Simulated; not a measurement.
**Single-point calculation of MnHg₃**

- system: MnHg₃ (Pm-3m, 8 atoms in the cell)
- method: DFT r2SCAN, scalar-relativistic, plane waves, PAW, spin-polarised

The structure derives from a Materials Project entry. It belongs to a series of runs on one base structure; here: antiferromagnetic, doubled cell, propagation vector (0, 0, 1/2). Figures and captions count atoms from 1; the log counts them from 0 in places.

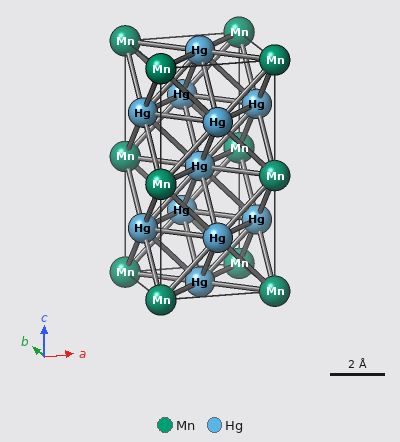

**Figure 1.** The structure as given in the input (ball-and-stick view of the cell of the calculation, seen slightly off an axis). Near neighbours in the crystal (not all of them lie inside the picture): Mn has 12 Hg at 3.12 Å; Hg has 8 Hg at 3.12 Å and 4 Mn at 3.12 Å.

Input file:
```yaml
crystal:
  lattice:
    - [4.41785, 0.0, 0.0]
    - [0.0, 4.41785, 0.0]
    - [0.0, 0.0, 8.8357]
  atoms:
    - { symbol: Mn, position: [0.0, 0.0, 0.0], spin: 4.0 }
    - { symbol: Hg, position: [0.5, 0.0, 0.25] }
    - { symbol: Hg, position: [0.0, 0.5, 0.25] }
    - { symbol: Hg, position: [0.5, 0.5, 0.0] }
    - { symbol: Mn, position: [0.0, 0.0, 0.5], spin: -4.0 }
    - { symbol: Hg, position: [0.5, 0.0, 0.75] }
    - { symbol: Hg, position: [0.0, 0.5, 0.75] }
    - { symbol: Hg, position: [0.5, 0.5, 0.5] }
basis:
  ecutwfc: 500
kpoints:
  mp_grid: { grid: [10, 10, 5] }
hamiltonian:
  xc: r2scan
scf:
  occupations: { method: gaussian, width: 0.1 }
  lower_state_search: "off"
output:
  forces: true
  stress: true
  eigenvalues: true
  populations: true
magnetization:
  spin_polarized: true
```

Launched with:
```bash
dft run input.yaml --threads 1 --pin off --max-ram 2560MiB --backend cpu --events-out ev --progress --plain --runs-dir out
```

The program's output:
```
Engine: dft, aarch64-unknown-linux-gnu
Pseudopotentials: kind: paw
Pseudopotential: Mn, paw, valence charge 15, recommended cutoff 500 eV (meta_gga), Mn.paw
Pseudopotential: Hg, paw, valence charge 20, recommended cutoff 500 eV (meta_gga), Hg.paw
Functional definition: r2SCAN
  parameter k0 = 0.174
  parameter k1 = 0.065
  parameter a1 = 4.9479
  exchange = r2scan_x(k0 = k0, k1 = k1, a1 = a1)
  correlation = r2scan_c
Crystal: 8 atoms, lattice volume = 172.450 Å³
Basis set: ecut = 500 eV, 4277 PW (Γ), exchange–correlation on 144×144×288 points (64 copies of the dense FFT grid, shifted against one another)
Bands: 95, of which v1, the nominal top of the filled ones, is band 75 counted from 1 (74 counted from 0)
Symmetry: 16 space group operations
Space group: P4/mmm (ITA 123), of the structure as read, at distance tolerance 5.6e-5 Å
Magnetic group: BNS 123.348 (UNI 1008), of the structure as read, at distance tolerance 5.6e-5 Å
k-points: 63 of 500
Non-local potential: Mn, projectors of the file, l = 0: 3, l = 1: 2, l = 2: 3, l = 3: 1
Non-local potential: Hg, projectors of the file, l = 0: 3, l = 1: 2, l = 2: 2, l = 3: 1
PAW form: soft (Blöchl's): semilocal exchange-correlation on the pseudo side does not see the compensation charge
PAW frozen core: Mn, regenerated for the run's functional (the file was generated under x = pbe(κ = 0.804, μ = 0.2195149727645171), c = pbe(β = 0.06672455060314922))
PAW frozen core: Hg, regenerated for the run's functional (the file was generated under x = pbe(κ = 0.804, μ = 0.2195149727645171), c = pbe(β = 0.06672455060314922))
PAW one-centre angular grid: Mn, 590 points (default); XC on 160 Gauss nodes
PAW one-centre angular grid: Hg, 590 points (default); XC on 160 Gauss nodes
Initial density: superposition of atomic densities (chi_scale 0.1, normalization cell)
Starting moments: Σ|m| = 8 μB on 2 of 8 sites
Starting magnetic order: antiferromagnet; a translation exchanges its spin sublattices: spin-degenerate at every k-point
Initial wavefunctions: pseudopotential atomic-orbital guess
Functional: x = r2scan, c = r2scan; τ floored in thin density (d = 2e-4 eV/Å³)
SCF iter   1: F=-90756.063202 eV  HF=-90775.222309 eV  |F-HF|=1.92e1  |Δ(HF+E_count)|=         —  Δρ=4.95e-2 (↑4.95e-2 ↓4.95e-2)  dr2=2.16e1  dr2_τ=1.37e-1  dr2_m=6.82e-2  M=0.000 μB ∫|m|=7.569 μB  β_m=0.30  ethr=3.10e-3  ⟨swp⟩=5.0  Hψ=19155  notcnv=0  defer=163
preconditioner: auto → Kerker (q_TF=auto, 2.666 Å⁻¹)  [metal: Δε(μ)=0.009 eV  Ē_g=10.423 eV  σ=0.100 eV  W_gap=0.05  n_scr=54 (ndim 8)  ℏωp=26.2 eV  f_vac=0.000  D(μ)=7.45/eV (n_scr^D=54)]
spin=Collinear: Kerker preconditioning applied to the charge; magnetization (m = ρ↑ − ρ↓) channel mixes plain (no charge-response kernel on spin).
SCF iter   2: F=-90773.382861 eV  HF=-90773.647210 eV  |F-HF|=2.64e-1  |Δ(HF+E_count)|=    1.58e0  Δρ=2.10e-2 (↑2.10e-2 ↓2.10e-2)  dr2=7.79e-1  dr2_τ=2.96e-2  dr2_m=5.13e-1  M=0.000 μB ∫|m|=9.165 μB  β_m=0.30  ethr=3.10e-3  ⟨swp⟩=3.0  Hψ=11231  notcnv=0  defer=671
Mixer restart at iter 2: flushing history
spin-set hold released at iteration 2 (the charge has settled, or the pull on large starting moments outlasts its swing): the magnetisation degrees of freedom join the quasi-Newton model from the next iteration; the mixer history was flushed
SCF iter   3: F=-90773.578639 eV  HF=-90773.637834 eV  |F-HF|=5.92e-2  |Δ(HF+E_count)|=   9.38e-3  Δρ=1.62e-2 (↑1.62e-2 ↓1.62e-2)  dr2=4.47e-1  dr2_τ=1.12e-2  dr2_m=3.40e-1  M=0.000 μB ∫|m|=9.210 μB  β_m=0.30  ethr=5.20e-4  ⟨swp⟩=2.0  Hψ=8298  notcnv=0  defer=746  κ⁻¹=1.0e0(r=1)
SCF iter   4: F=-90773.818805 eV  HF=-90773.762040 eV  |F-HF|=5.68e-2  |Δ(HF+E_count)|=   1.24e-1  Δρ=1.03e-2 (↑1.03e-2 ↓1.03e-2)  dr2=1.09e-1  dr2_τ=4.01e-3  dr2_m=1.46e-1  M=0.000 μB ∫|m|=9.477 μB  β_m=0.30  ethr=2.98e-4  ⟨swp⟩=2.1  Hψ=7708  notcnv=0  defer=746  κ⁻¹=5.0e-1(r=2)
SCF iter   5: F=-90773.875666 eV  HF=-90773.880606 eV  |F-HF|=4.94e-3  |Δ(HF+E_count)|=   1.19e-1  Δρ=3.73e-3 (↑3.73e-3 ↓3.73e-3)  dr2=3.82e-2  dr2_τ=4.98e-4  dr2_m=1.33e-2  M=0.000 μB ∫|m|=9.745 μB  β_m=0.30  ethr=7.29e-5  ⟨swp⟩=2.1  Hψ=9873  notcnv=0  defer=746  κ⁻¹=6.2e-3(r=3)
SCF iter   6: F=-90773.879256 eV  HF=-90773.885932 eV  |F-HF|=6.68e-3  |Δ(HF+E_count)|=   5.33e-3  Δρ=1.57e-3 (↑1.57e-3 ↓1.57e-3)  dr2=1.53e-2  dr2_τ=8.01e-5  dr2_m=1.62e-3  M=0.000 μB ∫|m|=9.783 μB  β_m=0.30  ethr=2.55e-5  ⟨swp⟩=2.0  Hψ=11162  notcnv=0  defer=739  κ⁻¹=7.1e-4(r=4)
SCF iter   7: F=-90773.887905 eV  HF=-90773.886113 eV  |F-HF|=1.79e-3  |Δ(HF+E_count)|=   1.81e-4  Δρ=6.11e-4 (↑6.11e-4 ↓6.11e-4)  dr2=1.69e-3  dr2_τ=2.96e-5  dr2_m=1.04e-4  M=0.000 μB ∫|m|=9.802 μB  β_m=0.30  ethr=1.02e-5  ⟨swp⟩=2.0  Hψ=7235  notcnv=0  defer=737  κ⁻¹=6.1e-4(r=5)
SCF iter   8: F=-90773.888267 eV  HF=-90773.887197 eV  |F-HF|=1.07e-3  |Δ(HF+E_count)|=   1.08e-3  Δρ=4.88e-4 (↑4.88e-4 ↓4.88e-4)  dr2=1.11e-3  dr2_τ=2.08e-5  dr2_m=4.17e-5  M=0.000 μB ∫|m|=9.798 μB  β_m=0.30  ethr=1.13e-6  ⟨swp⟩=1.3  Hψ=6144  notcnv=0  defer=731  κ⁻¹=1.6e-4(r=6)
SCF iter   9: F=-90773.888464 eV  HF=-90773.888547 eV  |F-HF|=8.29e-5  |Δ(HF+E_count)|=   1.35e-3  Δρ=2.44e-4 (↑2.44e-4 ↓2.44e-4)  dr2=2.42e-4  dr2_τ=3.03e-6  dr2_m=5.65e-5  M=0.000 μB ∫|m|=9.794 μB  β_m=0.30  ethr=7.42e-7  ⟨swp⟩=2.0  Hψ=10143  notcnv=0  defer=731  κ⁻¹=4.0e-6(r=7)
SCF iter  10: F=-90773.888539 eV  HF=-90773.888553 eV  |F-HF|=1.43e-5  |Δ(HF+E_count)|=   5.96e-6  Δρ=1.30e-4 (↑1.30e-4 ↓1.30e-4)  dr2=7.28e-5  dr2_τ=7.75e-7  dr2_m=1.85e-5  M=0.000 μB ∫|m|=9.795 μB  β_m=0.30  ethr=1.61e-7  ⟨swp⟩=2.0  Hψ=9856  notcnv=0  defer=731  κ⁻¹=1.8e-6(r=8)
SCF iter  11: F=-90773.888793 eV  HF=-90773.888807 eV  |F-HF|=1.34e-5  |Δ(HF+E_count)|=   2.53e-4  Δρ=7.35e-5 (↑7.35e-5 ↓7.35e-5)  dr2=2.55e-5  dr2_τ=3.98e-7  dr2_m=1.36e-6  M=0.000 μB ∫|m|=9.795 μB  β_m=0.30  ethr=4.85e-8  ⟨swp⟩=2.0  Hψ=9635  notcnv=0  defer=731  κ⁻¹=1.7e-6(r=8)
SCF iter  12: F=-90773.888800 eV  HF=-90773.888800 eV  |F-HF|=8.73e-7  |Δ(HF+E_count)|=   6.99e-6  Δρ=3.04e-5 (↑3.04e-5 ↓3.04e-5)  dr2=4.27e-6  dr2_τ=9.10e-8  dr2_m=1.02e-7  M=0.000 μB ∫|m|=9.795 μB  β_m=0.30  ethr=1.70e-8  ⟨swp⟩=2.0  Hψ=5859  notcnv=0  defer=731  κ⁻¹=2.5e-6(r=8)
SCF iter  13: F=-90773.888802 eV  HF=-90773.888801 eV  |F-HF|=1.04e-6  |Δ(HF+E_count)|=   1.06e-6  Δρ=2.24e-5 (↑2.24e-5 ↓2.24e-5)  dr2=2.37e-6  dr2_τ=1.63e-8  dr2_m=2.79e-8  M=0.000 μB ∫|m|=9.794 μB  β_m=0.30  ethr=2.85e-9  ⟨swp⟩=2.0  Hψ=9652  notcnv=0  defer=731  κ⁻¹=4.6e-7(r=8)
SCF iter  14: F=-90773.888802 eV  HF=-90773.888802 eV  |F-HF|=8.53e-8  |Δ(HF+E_count)|=   1.71e-6  Δρ=7.97e-6 (↑7.97e-6 ↓7.97e-6)  dr2=2.97e-7  dr2_τ=3.02e-9  dr2_m=4.05e-9  M=0.000 μB ∫|m|=9.794 μB  β_m=0.30  ethr=1.58e-9  ⟨swp⟩=2.0  Hψ=9620  notcnv=0  defer=731  κ⁻¹=2.1e-6(r=8)
SCF iter  15: F=-90773.888802 eV  HF=-90773.888802 eV  |F-HF|=9.88e-9  |Δ(HF+E_count)|=   1.25e-8  Δρ=2.48e-6 (↑2.48e-6 ↓2.48e-6)  dr2=2.00e-8  dr2_τ=4.34e-10  dr2_m=1.05e-9  M=0.000 μB ∫|m|=9.794 μB  β_m=0.30  ethr=6.67e-11  ⟨swp⟩=11.3  Hψ=28736  notcnv=0  κ⁻¹=6.4e-7(r=8)
SCF iter  16: F=-90773.888802 eV  HF=-90773.888802 eV  |F-HF|=1.01e-8  |Δ(HF+E_count)|=   1.30e-9  Δρ=9.40e-7 (↑9.40e-7 ↓9.40e-7)  dr2=2.90e-9  dr2_τ=6.47e-11  dr2_m=2.24e-10  M=0.000 μB ∫|m|=9.794 μB  ethr=1.33e-11  ⟨swp⟩=4.0  Hψ=18943  notcnv=0
SCF 1 converged in 16 iterations: F = -90773.888802 eV  dr2 = 2.90e-9
  greatest PAW one-centre occupation: 1.005 electrons in one spin orbital (limit 2), on the Mn atom at site 4 (counted from 0), in its partial waves of l = 1
```

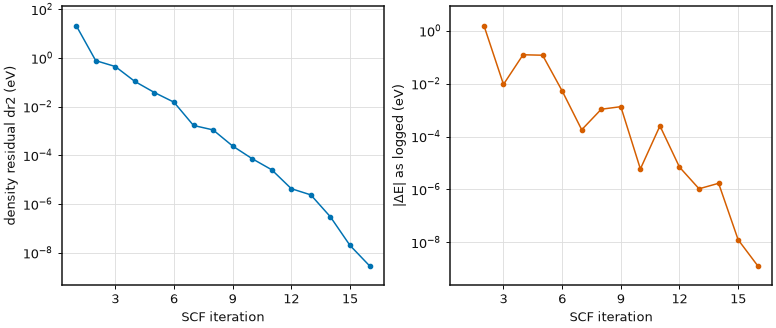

**Figure 2.** Convergence of the self-consistent field: density residual dr2 and size of the energy change against the SCF iteration. The residual falls at every step.

```
this state was not tested for a lower state beside it, because the mixer in use, unlike msr1, does not test its closes by its own steps (another_mixer; see scf.mixing.algorithm and scf.lower_state_search)
SCF converged after 16 iterations
Magnetization: 0.0000 μB (75.0000 up, 75.0000 down)
Absolute magnetization: 9.8129 μB (∫|ρ↑−ρ↓|, with the PAW one-centre terms)
Spin contamination: 4.9645 ħ² per cell (⟨S²⟩ above its minimum at these occupations)
Per-site moments (μB) at R_I (Å): [(4.51987437601793, 1.2886053234718078), (-1.6945768160651626e-16, 1.2886053234718078), (-1.4639654466385373e-16, 1.2886053234718078), (-0.013983898416909075, 1.2886053234718078), (-4.51987437601793, 1.2886053234718078), (1.7391101965244873e-16, 1.2886053234718078), (1.5084988270978624e-16, 1.2886053234718078), (0.013983898416909075, 1.2886053234718078)]
Free energy (F): -90773.888802 eV
Harris-Foulkes:  -90773.888802 eV  (|F-HF|=1.01e-8)
Internal energy: -90773.871085 eV  (E = F + TS)
E sigma→0 (E₀):  -90773.879943 eV
Entropy (-TS):   -0.017718 eV (-2.215 meV/atom)
Fermi energy:    15.175056 eV
--- Per-component energies (eV) ---
  E_band       = -2995.267075
  E_kinetic    = 4220.566395
  E_local      = -18886.171545  (includes V_loc(G=0)·N_el)
  E_nonlocal   = 947.424222
  E_hartree    = 8025.628189
  E_xc         = -1464.602003
  E_vxc        = -2056.394318  (∫ρ·V_xc dr)
  E_paw        = -62462.448089  (= ΣΔE_a)
  E_vpaw       = -3414.675195  (= ΣTr[D̂ρ^β])
  E_aug_tail   = 0.002325  (compensation charges beyond the density's cutoff)
  E_vtau       = 142.722118  (kinetic-family band-sum trace: ∫τ·v_τ [+ j·A + Jᵃ·Aᵃ] dr)
  E_ewald      = -21152.810927
  E_core_change = -1.459653  (= ΣΔE_core)
  E_smearing   = -0.017718  (= −TS)
  E_closure    = -0.000000  (closes the sum)
  Σ components = -90773.888802   (vs F -90773.888802, Δ=0.00e0)
--- Forces (eV/Å), atoms counted from 1 ---
  atom   1  Mn    -0.00000000     0.00000000     0.00000000
  atom   2  Hg    -0.00000000    -0.00000000    -0.00000000
  atom   3  Hg     0.00000000     0.00000000    -0.00000000
  atom   4  Hg     0.00000000     0.00000000     0.00000000
  atom   5  Mn    -0.00000000    -0.00000000     0.00000000
  atom   6  Hg    -0.00000000     0.00000000     0.00000000
  atom   7  Hg     0.00000000     0.00000000     0.00000000
  atom   8  Hg     0.00000000     0.00000000     0.00000000
  max |Σ_I F_I| component: 3.16e-28 eV/Å
--- Stress (GPa, compression-positive) ---
       -0.993825       0.000000       0.000000
        0.000000      -0.993825       0.000000
        0.000000       0.000000      -1.753118
  P = ⅓ Tr σ = -1.2469 GPa (-12.469 kbar)
--- Band table (eV; the first three rows and the last of 126) ---
  k-point 0 ↑: bands = ["-102.5543", "-102.5543", "-102.5527", "-102.5527", "-102.5432", "-102.5389", "-70.9154", "-64.9030", "-50.3882", "-50.3879", "-50.3879", "-50.3836", "-50.3836", "-50.3778", "-50.3731", "-50.3729", "-50.3699", "-50.3699", "-50.3615", "-50.3615", "-50.3513", "-50.3513", "-50.3512", "-50.3440", "-50.3440", "-50.3404", "-38.4002", "-38.3955", "-38.3955", "-32.4048", "-32.3993", "-32.3993", "5.3395", "6.2603", "6.4553", "6.4565", "6.4565", "6.5268", "6.6425", "6.6757", "6.6797", "6.7435", "7.1296", "7.1296", "7.3318", "7.3704", "7.4862", "7.4914", "7.4914", "7.7026", "7.7026", "7.7188", "7.9039", "7.9039", "8.0232", "8.1646", "8.2189", "8.2216", "8.2792", "8.4832", "8.6073", "8.8158", "8.8165", "8.8191", "8.8191", "11.0658", "11.1346", "11.1795", "11.1795", "11.3944", "14.6978", "14.7012", "14.7012", "14.9084", "15.0726", "15.6490", "15.8960", "15.8960", "16.6509", "17.0412", "17.1130", "17.9872", "18.5145", "18.5145", "18.6488", "18.6488", "19.5664", "20.7424", "20.9152", "22.4901", "22.4981", "22.4981", "22.8554", "22.8554", "22.8802"]
  k-point 1 ↑: bands = ["-102.5543", "-102.5543", "-102.5528", "-102.5527", "-102.5432", "-102.5389", "-70.9154", "-64.9030", "-50.3875", "-50.3875", "-50.3875", "-50.3840", "-50.3840", "-50.3791", "-50.3731", "-50.3730", "-50.3699", "-50.3699", "-50.3618", "-50.3618", "-50.3505", "-50.3505", "-50.3499", "-50.3445", "-50.3445", "-50.3412", "-38.4002", "-38.3955", "-38.3955", "-32.4048", "-32.3993", "-32.3993", "5.4303", "6.2982", "6.4174", "6.4702", "6.4925", "6.4925", "6.6210", "6.6866", "6.6935", "6.7257", "6.9822", "6.9822", "7.1414", "7.2610", "7.5083", "7.6030", "7.6030", "7.7019", "7.7019", "7.7033", "7.8962", "7.9787", "7.9787", "8.1102", "8.1875", "8.2209", "8.2854", "8.5749", "8.7339", "8.7339", "8.8159", "8.8164", "9.2634", "11.0662", "11.1364", "11.1746", "11.1746", "11.3944", "13.4294", "14.8136", "14.8136", "14.8883", "15.6804", "15.9011", "15.9011", "15.9422", "16.6508", "17.0596", "17.2094", "17.6773", "17.6773", "18.2226", "19.5950", "19.5950", "19.7557", "20.8005", "21.0543", "22.2105", "22.3111", "22.3111", "22.6057", "22.8936", "22.8936"]
  k-point 2 ↑: bands = ["-102.5543", "-102.5543", "-102.5528", "-102.5528", "-102.5432", "-102.5389", "-70.9154", "-64.9030", "-50.3866", "-50.3866", "-50.3853", "-50.3849", "-50.3849", "-50.3821", "-50.3731", "-50.3730", "-50.3699", "-50.3699", "-50.3622", "-50.3622", "-50.3488", "-50.3488", "-50.3469", "-50.3457", "-50.3457", "-50.3434", "-38.4002", "-38.3955", "-38.3955", "-32.4049", "-32.3994", "-32.3994", "5.6912", "6.0777", "6.4131", "6.5107", "6.5701", "6.5721", "6.5986", "6.5986", "6.7361", "6.7687", "6.7687", "6.8567", "6.8597", "7.0520", "7.5544", "7.6675", "7.6788", "7.6788", "7.7023", "7.7023", "7.9586", "8.0907", "8.2108", "8.2174", "8.2174", "8.2256", "8.3507", "8.4816", "8.5083", "8.5083", "8.8160", "8.8162", "10.3495", "11.0668", "11.1527", "11.1672", "11.1672", "11.3943", "12.0414", "14.8590", "15.0290", "15.0290", "15.7274", "15.9242", "15.9242", "16.2892", "16.6507", "17.0488", "17.0488", "17.0914", "17.3143", "18.6133", "20.6274", "20.6274", "20.6552", "20.9548", "21.4049", "21.5945", "21.5945", "21.7449", "22.0465", "22.7808", "23.2860"]
  k-point 62 ↓: bands = ["-102.5535", "-102.5535", "-102.5535", "-102.5535", "-102.5432", "-102.5390", "-70.9154", "-64.9030", "-50.3920", "-50.3920", "-50.3857", "-50.3850", "-50.3850", "-50.3817", "-50.3806", "-50.3806", "-50.3612", "-50.3612", "-50.3592", "-50.3592", "-50.3526", "-50.3526", "-50.3453", "-50.3433", "-50.3433", "-50.3410", "-38.4002", "-38.3957", "-38.3957", "-32.4047", "-32.3998", "-32.3998", "6.4963", "6.5186", "6.5186", "6.5565", "6.6566", "6.6566", "6.6823", "6.7474", "7.2049", "7.2049", "7.2327", "7.2327", "7.3208", "7.4603", "7.6088", "7.6285", "7.6876", "7.6876", "7.6921", "7.7218", "7.7218", "7.8059", "7.9569", "7.9908", "8.1433", "8.1433", "8.3383", "8.4059", "8.4059", "8.5004", "9.7927", "10.6422", "10.8751", "10.8803", "10.8803", "11.2023", "11.3158", "11.3158", "11.8083", "11.8083", "12.2891", "12.6088", "12.8207", "14.7873", "14.7873", "15.4912", "16.5599", "16.5599", "16.7338", "16.8060", "16.8863", "17.6920", "17.8185", "18.0162", "18.0162", "19.3356", "24.3451", "24.3451", "24.4052", "25.1252", "26.2072", "26.2072", "26.2177"]
--- Löwdin populations: 8 sites ---
  site symbol       q [e]    m [muB]
     0     Mn     14.6112     4.6398
     1     Hg     19.6033    -0.0000
     2     Hg     19.6033    -0.0000
     3     Hg     19.6051     0.0212
     4     Mn     14.6112    -4.6398
     5     Hg     19.6033    -0.0000
     6     Hg     19.6033    -0.0000
     7     Hg     19.6051    -0.0212
  spilling = 0.021027 (of n_electrons = 150.000000)
```

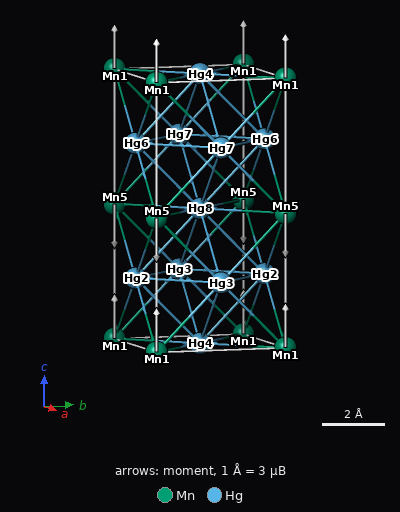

**Figure 3.** Magnetic moments of the sites as white arrows (ball-and-stick view of the cell of the calculation, seen slightly off an axis; atoms are numbered from 1 in the order of the input); small moments hardly show. The run is collinear, so the axis drawn is arbitrary. Site moments: Mn1 (4.52 μB); Mn5 (−4.52 μB). They are counted near the atoms and needn't add up to the moment of the cell.

Key numbers:

```tsv
quantity	value
outcome	converged
space group (tolerance 0.01 Å)	Pm-3m (221)
electrons treated	150
free energy	−90773.8888 eV
Fermi energy	15.175 eV
gap on the k-point mesh	none (metallic)
net moment of the cell	0.00 μB
integrated absolute moment	9.81 μB
pressure	−1.25 GPa
largest force (length of the vector)	under 0.001 eV/Å
hardware	1 thread of Arm Neoverse V2, 24 GiB of memory available, shared host
wall time	3.3 min
peak memory	1.8 GiB
```

Remarks:

The electronic state found may not be the lowest one. Warnings of the run: the state was not tested for a lower one. Spin–orbit coupling is left out, which matters for Hg.
